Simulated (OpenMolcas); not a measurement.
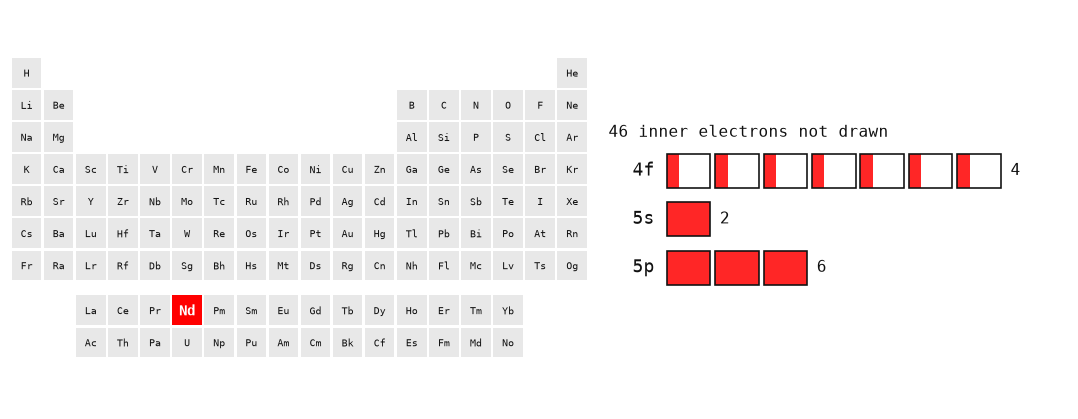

Fig. 1: Left, the place of neodymium in the periodic table; right, the outer shells of the leading configuration of the lowest level: a box for each of the 2l + 1 orbitals, shaded by the share of the shell that is filled, with the electron count at the right.

**Run report: Nd²⁺, multiconfigurational calculation (part 1 of 2)**

Nd²⁺, among 3 point charges of −1 e at 2.54 Å, trigonal planar (D3h), whose field is part of the energies. Computed at this level: state-averaged CASSCF, active space 4 electrons in the shell 4f, basis ANO-RCC-VDZP, DKH2 scalar Hamiltonian, spin-orbit coupling by RASSI with atomic mean-field integrals (OpenMolcas).

### Summary

- outcome: converged
- energy of the lowest spin-free term: −9616.72292 hartree
- energy of the lowest spin-orbit level: −9616.73769 hartree
- largest spread among components of a term: 0.4 cm⁻¹
- hardware: 1 thread of Intel Xeon (Granite Rapids), 64 GiB of memory available, shared host
- wall time: 55 s

### Remarks

Without dynamic correlation the splittings between terms come out too large, often by 20 to 50 %. Caveats: high states of lower spin left out of the spin-orbit mixing; point charges have no covalency; spin-free states above about 35,000 cm⁻¹ are left out of the spin-orbit step.

### Input file
```
&GATEWAY
Coord
1

Nd 0.0 0.0 0.0
Basis=ANO-RCC-VDZP
Group=NoSym
NoMove
AngMom=0.0 0.0 0.0
AMFI
XField
3 Angstrom 0
2.540000 0.000000 0.000000 -1.000000
-1.270000 2.199705 0.000000 -1.000000
-1.270000 -2.199705 0.000000 -1.000000
&SEWARD
&RASSCF
FileOrb=start.orb
Symmetry=1
Spin=5
nActEl=4 0 0
Inactive=27
Ras2=7
CIRoot=35 35 1
SDav=35
CIMx=300
Iter=120 100
PrWF=0.3
OrbListing=Nothing
MaxOrb=0
>>> COPY $Project.JobIph JOB001
&RASSCF
FileOrb=start.orb
Symmetry=1
Spin=3
nActEl=4 0 0
Inactive=27
Ras2=7
CIRoot=162 162 1
SDav=210
CIMx=300
Iter=120 100
PrWF=0.3
OrbListing=Nothing
MaxOrb=0
CIOnly
>>> COPY $Project.JobIph JOB002
&RASSCF
FileOrb=start.orb
Symmetry=1
Spin=1
nActEl=4 0 0
Inactive=27
Ras2=7
CIRoot=162 162 1
SDav=196
CIMx=300
Iter=120 100
PrWF=0.3
OrbListing=Nothing
MaxOrb=0
CIOnly
>>> COPY $Project.JobIph JOB003
&RASSI
NrOfJobIphs=3 32 106 31
1 2 3 4 5 6 7 8 9 10 11 12 13 14 15 16 17 18 19 20 21 22 23 24 25 26 27
28 29 30 31 32
1 2 3 4 5 6 7 8 9 10 11 12 13 14 15 16 17 18 19 20 21 22 23 24 25 26 27
28 29 30 31 32 33 34 35 36 37 38 39 40 41 42 43 44 45 46 47 48 49 50 51
52 53 54 55 56 57 58 59 60 61 62 63 64 65 66 67 68 69 70 71 72 73 74 75
76 77 78 79 80 81 82 83 84 85 86 87 88 89 90 91 92 93 94 95 96 97 98 99
100 101 102 103 104 105 106
1 2 3 4 5 6 7 8 9 10 11 12 13 14 15 16 17 18 19 20 21 22 23 24 25 26 27
28 29 30 31
IphNames
JOB001
JOB002
JOB003
EJob
SpinOrbit
DIPRint=1.0
SOCoupling=1000.0
Subsets=2
Property=9
'ANGMOM' 1 'ANGMOM' 2 'ANGMOM' 3 'MLTPL  1' 1 'MLTPL  1' 2 'MLTPL  1' 3
'AMFI' 1 'AMFI' 2 'AMFI' 3
SOProperty=3
'ANGMOM' 1 'ANGMOM' 2 'ANGMOM' 3
```

The file start.orb holds starting orbitals from an earlier step. A driver script formed the levels outside the program, from RASSI's spin-orbit matrix and the active-space energies, averaged over the components of each term or state.

Launched with:
```bash
OMP_NUM_THREADS=1 MOLCAS_MEM=2252 MOLCAS_PROJECT=a pymolcas a.inp > a.log  # once for each step of the input, in one work folder
```

### Log (extracts)
```
--- SEWARD ---
Basis set label: ND.ANO-RCC...7S6P4D2F1G.

      Electronic valence basis set:
      ------------------
      Associated Effective Charge  60.000000 au
      Associated Actual Charge     60.000000 au
      Nuclear Model: Point charge

      Shell  nPrim  nBasis  Cartesian Spherical Contaminant
         s      25       7        X
         p      22       6        X
         d      15       4                 X
         f      11       2                 X
         g       4       1                 X
                  Relativistic Douglas-Kroll-Hess integrals:
                    - DKH order of Hamiltonian: 2
                    - DKH order of Properties : 0
                  Atomic mean-field integrals
--- RASSCF ---
Wave function specifications:
      -----------------------------

      Number of closed shell electrons          54
      Number of electrons in active shells       4
      Max number of holes in RAS1 space          0
      Max nr of electrons in RAS3 space          0
      Number of inactive orbitals               27
      Number of active orbitals                  7
      Number of secondary orbitals              34
      Spin quantum number                      2.0
      State symmetry                             1
Orbital specifications:
      -----------------------

      Symmetry species                           1
                                                 a
      Frozen orbitals                            0
      Inactive orbitals                         27
      Active orbitals                            7
      RAS1 orbitals                              0
      RAS2 orbitals                              7
      RAS3 orbitals                              0
      Secondary orbitals                        34
      Deleted orbitals                           0
      Number of basis functions                 68
      Number of CSFs                            35
      Number of root(s) required                35
      Iter CI   SX   CI       RASSCF       Energy    max ROT     max BLB   max BLB  Level Ln srch  Step   QN
          iter iter root      energy       change     param      element    value   shift minimum  type update
 Nr of preliminary CI iterations:   1
      Total energies have been shifted. Add                -9000.00 au
        1   1    8    0  -616.64781264    0.00E+00  -3.49E-02   27  42 1  5.92E-02*  0.82   0.00    SX    NO
        2   1    8    0  -616.65918349   -1.14E-02*  7.54E-03   21  50 1 -2.57E-02*  0.73   0.00    SX    NO
        3   1    8    0  -616.66061932   -1.44E-03*  6.27E-03   25  47 1  9.85E-03*  0.75   0.00    SX    NO
        4   1    7    0  -616.66091612   -2.97E-04*  4.83E-03   25  47 1  5.85E-03*  0.74   0.00    SX    NO
        5   1    7    0  -616.66100987   -9.37E-05*  1.05E-02   25  47 1  3.49E-03*  0.75   2.03    QN   YES
        6   1    7    0  -616.66108438   -7.45E-05*  4.53E-03   24  35 1 -9.57E-04*  0.74   1.18    QN   YES
        7   1    7    0  -616.66109658   -1.22E-05*  5.76E-03   25  47 1 -1.07E-03*  0.74   2.29    LS   YES
        8   1    6    0  -616.66110227   -5.69E-06*  1.58E-03   25  47 1 -1.78E-03*  0.74   1.02    QN   YES
        9   1    6    0  -616.66110881   -6.54E-06*  1.58E-03   25  47 1 -9.63E-04*  0.74   2.01    LS   YES
       10   1    6    0  -616.66111100   -2.19E-06* -6.90E-04   24  35 1  5.15E-04*  0.74   1.01    QN   YES
       11   1    6    0  -616.66111181   -8.12E-07* -8.87E-04   24  35 1  2.44E-04*  0.74   2.29    LS   YES
       12   1    5    0  -616.66111219   -3.76E-07*  2.55E-04   25  57 1  1.32E-04*  0.74   1.00    QN   YES
       13   1    5    0  -616.66111228   -9.49E-08*  3.52E-04   24  45 1  7.15E-05   0.74   2.38    LS   YES
       14   1    5    0  -616.66111233   -4.79E-08*  1.24E-04   25  37 1 -6.41E-05   0.74   1.00    QN   YES
       15   1    5    0  -616.66111235   -1.98E-08* -1.48E-04   25  37 1 -3.67E-05   0.74   2.01    QN   YES
       16   1    5    0  -616.66111236   -1.22E-08*  7.12E-05   24  35 1  1.44E-05   0.74   1.20    QN   YES
       17   1    4    0  -616.66111237   -1.84E-09   5.54E-05   25  40 1 -8.46E-06   0.74   1.71    QN   YES
      Convergence after 17 iterations
       18   1    4    0  -616.66111237   -7.71E-10   5.54E-05   25  47 1 -4.55E-06   0.74   1.71    QN   YES
      Natural orbitals and occupation numbers for root  1
      sym 1:   0.504425   0.499993   0.500015   0.999962   0.500015   0.499993   0.495596
      Natural orbitals and occupation numbers for root  2
      sym 1:   0.500168   0.500000   0.500000   1.000000   0.500000   0.500000   0.499832
      Natural orbitals and occupation numbers for root  3
      sym 1:   0.509560   0.490440   0.999908   0.000092   1.000000   0.509531   0.490469
::    RASSCF root number  1 Total energy:  -9616.72292336
::    RASSCF root number  2 Total energy:  -9616.72292317
::    RASSCF root number  3 Total energy:  -9616.72241012
::    RASSCF root number  4 Total energy:  -9616.72241012
::    RASSCF root number  5 Total energy:  -9616.72198175
::    RASSCF root number  6 Total energy:  -9616.72198175
::    RASSCF root number  7 Total energy:  -9616.72158045
::    RASSCF root number  8 Total energy:  -9616.72150708
::    RASSCF root number  9 Total energy:  -9616.72113779
::    RASSCF root number 10 Total energy:  -9616.72113779
::    RASSCF root number 11 Total energy:  -9616.72085019
::    RASSCF root number 12 Total energy:  -9616.72085019
::    RASSCF root number 13 Total energy:  -9616.72074592
::    RASSCF root number 14 Total energy:  -9616.66211229
::    RASSCF root number 15 Total energy:  -9616.66210124
::    RASSCF root number 16 Total energy:  -9616.66210124
::    RASSCF root number 17 Total energy:  -9616.66177704
::    RASSCF root number 18 Total energy:  -9616.66177704
::    RASSCF root number 19 Total energy:  -9616.66119683
::    RASSCF root number 20 Total energy:  -9616.66007310
::    RASSCF root number 21 Total energy:  -9616.65998871
::    RASSCF root number 22 Total energy:  -9616.62682087
::    RASSCF root number 23 Total energy:  -9616.62659197
::    RASSCF root number 24 Total energy:  -9616.62659197
::    RASSCF root number 25 Total energy:  -9616.62658495
::    RASSCF root number 26 Total energy:  -9616.62658495
::    RASSCF root number 27 Total energy:  -9616.62603718
::    RASSCF root number 28 Total energy:  -9616.62603718
::    RASSCF root number 29 Total energy:  -9616.62570355
::    RASSCF root number 30 Total energy:  -9616.62566504
--- RASSCF ---
Wave function specifications:
      -----------------------------

      Number of closed shell electrons          54
      Number of electrons in active shells       4
      Max number of holes in RAS1 space          0
      Max nr of electrons in RAS3 space          0
      Number of inactive orbitals               27
      Number of active orbitals                  7
      Number of secondary orbitals              34
      Spin quantum number                      1.0
      State symmetry                             1
Orbital specifications:
      -----------------------

      Symmetry species                           1
                                                 a
      Frozen orbitals                            0
      Inactive orbitals                         27
      Active orbitals                            7
      RAS1 orbitals                              0
      RAS2 orbitals                              7
      RAS3 orbitals                              0
      Secondary orbitals                        34
      Deleted orbitals                           0
      Number of basis functions                 68
      Number of CSFs                           210
      Number of root(s) required               162
      Iter CI   SX   CI       RASSCF       Energy    max ROT     max BLB   max BLB  Level Ln srch  Step   QN
          iter iter root      energy       change     param      element    value   shift minimum  type update
 Nr of preliminary CI iterations:   1
        1   1    0    0 -9616.57929116    0.00E+00   0.00E+00   31  56 1 -7.61E-03*  0.00   0.00    SX    NO
      Natural orbitals and occupation numbers for root  1
      sym 1:   0.534509   0.588274   0.592135   0.580625   0.592135   0.588274   0.524047
      Natural orbitals and occupation numbers for root  2
      sym 1:   0.521288   0.596072   0.595569   0.564951   0.595200   0.585772   0.541148
      Natural orbitals and occupation numbers for root  3
      sym 1:   0.521278   0.567176   0.594799   0.598787   0.595961   0.580833   0.541167
::    RASSCF root number  1 Total energy:  -9616.65051020
::    RASSCF root number  2 Total energy:  -9616.65048022
::    RASSCF root number  3 Total energy:  -9616.65048022
::    RASSCF root number  4 Total energy:  -9616.65039698
::    RASSCF root number  5 Total energy:  -9616.65039698
::    RASSCF root number  6 Total energy:  -9616.65031781
::    RASSCF root number  7 Total energy:  -9616.65014091
::    RASSCF root number  8 Total energy:  -9616.65002003
::    RASSCF root number  9 Total energy:  -9616.65002003
::    RASSCF root number 10 Total energy:  -9616.64981048
::    RASSCF root number 11 Total energy:  -9616.64981048
::    RASSCF root number 12 Total energy:  -9616.64956956
::    RASSCF root number 13 Total energy:  -9616.64956556
::    RASSCF root number 14 Total energy:  -9616.64930569
::    RASSCF root number 15 Total energy:  -9616.64930569
::    RASSCF root number 16 Total energy:  -9616.63200754
::    RASSCF root number 17 Total energy:  -9616.63200754
::    RASSCF root number 18 Total energy:  -9616.63113448
::    RASSCF root number 19 Total energy:  -9616.63113448
::    RASSCF root number 20 Total energy:  -9616.63013416
::    RASSCF root number 21 Total energy:  -9616.63010194
::    RASSCF root number 22 Total energy:  -9616.62913767
::    RASSCF root number 23 Total energy:  -9616.62913767
::    RASSCF root number 24 Total energy:  -9616.62842410
::    RASSCF root number 25 Total energy:  -9616.62842410
::    RASSCF root number 26 Total energy:  -9616.62816448
::    RASSCF root number 27 Total energy:  -9616.62391103
::    RASSCF root number 28 Total energy:  -9616.62391103
::    RASSCF root number 29 Total energy:  -9616.62290907
::    RASSCF root number 30 Total energy:  -9616.62283290
--- RASSCF ---
Wave function specifications:
      -----------------------------

      Number of closed shell electrons          54
      Number of electrons in active shells       4
      Max number of holes in RAS1 space          0
      Max nr of electrons in RAS3 space          0
      Number of inactive orbitals               27
      Number of active orbitals                  7
      Number of secondary orbitals              34
      Spin quantum number                      0.0
      State symmetry                             1
Orbital specifications:
      -----------------------

      Symmetry species                           1
                                                 a
      Frozen orbitals                            0
      Inactive orbitals                         27
      Active orbitals                            7
      RAS1 orbitals                              0
      RAS2 orbitals                              7
      RAS3 orbitals                              0
      Secondary orbitals                        34
      Deleted orbitals                           0
      Number of basis functions                 68
      Number of CSFs                           196
      Number of root(s) required               162
      Iter CI   SX   CI       RASSCF       Energy    max ROT     max BLB   max BLB  Level Ln srch  Step   QN
          iter iter root      energy       change     param      element    value   shift minimum  type update
 Nr of preliminary CI iterations:   1
        1   1    0    0 -9616.51851393    0.00E+00   0.00E+00   31  56 1 -1.34E-02*  0.00   0.00    SX    NO
      Natural orbitals and occupation numbers for root  1
      sym 1:   0.390258   0.698291   0.416855   0.963692   0.416856   0.698291   0.415757
      Natural orbitals and occupation numbers for root  2
      sym 1:   0.369898   0.661484   0.214835   0.901858   0.731340   0.640058   0.480526
      Natural orbitals and occupation numbers for root  3
      sym 1:   0.400825   0.633156   0.212153   0.901018   0.737743   0.669227   0.445879
::    RASSCF root number  1 Total energy:  -9616.60796583
::    RASSCF root number  2 Total energy:  -9616.60787470
::    RASSCF root number  3 Total energy:  -9616.60787470
::    RASSCF root number  4 Total energy:  -9616.60760922
::    RASSCF root number  5 Total energy:  -9616.60760922
::    RASSCF root number  6 Total energy:  -9616.60725237
::    RASSCF root number  7 Total energy:  -9616.60710115
::    RASSCF root number  8 Total energy:  -9616.60660790
::    RASSCF root number  9 Total energy:  -9616.60660790
::    RASSCF root number 10 Total energy:  -9616.60592715
::    RASSCF root number 11 Total energy:  -9616.60592715
::    RASSCF root number 12 Total energy:  -9616.60512009
::    RASSCF root number 13 Total energy:  -9616.60511862
::    RASSCF root number 14 Total energy:  -9616.60413845
::    RASSCF root number 15 Total energy:  -9616.60413845
::    RASSCF root number 16 Total energy:  -9616.60286352
::    RASSCF root number 17 Total energy:  -9616.60286352
::    RASSCF root number 18 Total energy:  -9616.59376029
::    RASSCF root number 19 Total energy:  -9616.59376029
::    RASSCF root number 20 Total energy:  -9616.59256746
::    RASSCF root number 21 Total energy:  -9616.59256746
::    RASSCF root number 22 Total energy:  -9616.59232848
::    RASSCF root number 23 Total energy:  -9616.58487368
::    RASSCF root number 24 Total energy:  -9616.58487368
::    RASSCF root number 25 Total energy:  -9616.58387813
::    RASSCF root number 26 Total energy:  -9616.58384084
::    RASSCF root number 27 Total energy:  -9616.58241127
::    RASSCF root number 28 Total energy:  -9616.58241127
::    RASSCF root number 29 Total energy:  -9616.58133293
::    RASSCF root number 30 Total energy:  -9616.58133293
```

(Continued in part 2.)
